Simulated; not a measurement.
System: a (110) slab cut from TiAl (P4/mmm), of composition Ti4Al4O (not the bulk's), ended by TiAl planes, 9 atoms in the cell. Starting structure of the relaxation:

```
Ti Al O
1.0
     3.95295    0.00000    0.00000
     0.00000    4.03874    0.00000
     0.00000    0.00000   24.92943
Ti Al O
4 4 1
Cartesian
  1.9765 0.0000 8.5000
  0.0000 0.0000 10.4765
  1.9765 0.0000 12.4375
  0.0000 0.0000 14.3478
  0.0000 2.0194 8.5000
  1.9765 2.0194 10.4765
  0.0000 2.0194 12.4776
  1.9765 2.0194 14.4099
  0.9882 3.0291 16.1299
```

Computed with an electronic-structure code: DFT PBEsol, scalar-relativistic, plane waves, PAW, no spin polarisation, 7×7×1 k mesh, 420 eV cutoff.

What does the potential across the slab give for the work function?

The work function is 3.54 eV at the right face and 4.14 eV at the left. The vacuum level is 0.60 eV higher at the left than at the right, so the slab carries a dipole along its normal; the ramp in the vacuum, at or near the edge of the plot, is the dipole correction that keeps each side flat. The outermost atoms are 6.7 Å apart, which leaves 18.3 Å of vacuum in a cell 24.9 Å high.

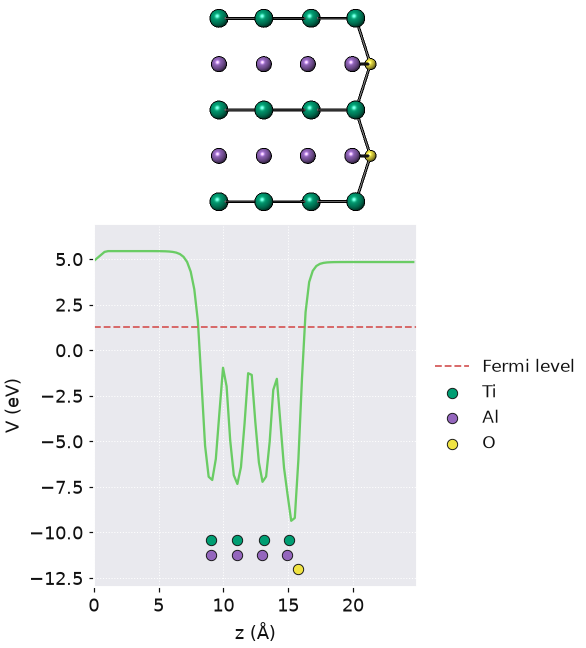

Plane-averaged electrostatic potential energy of an electron across the slab; circles at the bottom mark the heights of the atoms (positions after relaxation). The structure is drawn too.

The PBEsol relaxation behind this (9 atoms in its input) took 6.2 min of wall time on one thread of Intel Xeon 6975P-C (Granite Rapids), with a peak memory of 0.82 GiB. Command: `dft run input.yaml --threads 1 --pin off --max-ram 2560MiB --backend cpu --events-out ev --progress --plain --runs-dir out`. The host was shared with other jobs. The program was a development build.
